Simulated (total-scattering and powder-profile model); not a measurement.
# Reading crystallite size from peak widths: Al₂ZnS₄

Al₂ZnS₄ (space group P3̄m1, No. 164), with a = 3.713 Å and c = 25.669 Å (computed by DFT). The lines were simulated for Cu Kα₁ radiation with everything equal but the crystallites: large ones, ones of 50 nm and 8 nm, and ones with a microstrain of 0.4 %. The left panel shows the shape that the simulation gives one line, without its neighbours; the right one shows the widths of all lines.

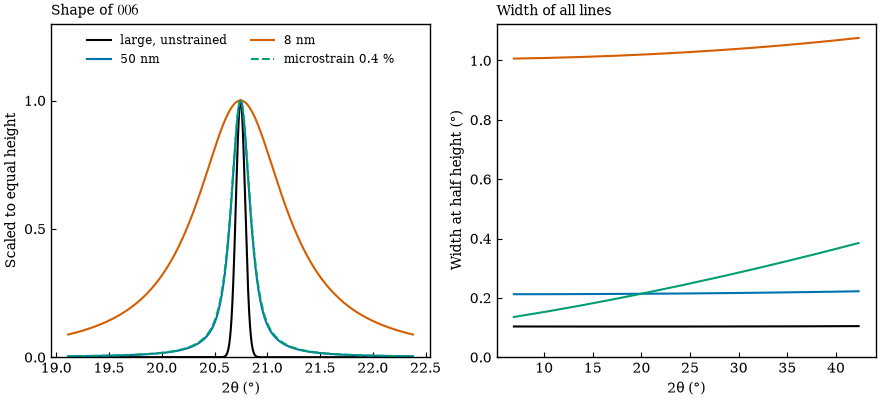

(006) at 20.7° is 0.103° wide for large, unstrained crystallites, which is the instrument's share, and 1.021° for crystallites of 8 nm. Scherrer's formula D = 0.9λ/(β cos θ), with the difference of 0.918° as β, gives 8.8 nm against the 8 nm put in; the two widths don't simply add, since the instrument's part is Gaussian and that of the size Lorentzian. Microstrain, a spread of the lattice constants, broadens lines by 4ε tan θ and so acts most at high angles (0.136° to 0.385° wide over this range at 0.4 %), while the size broadens them by 1/cos θ, nearly evenly at low angles. That difference tells the two apart. The run says nothing on whether this crystal structure is the stable one.
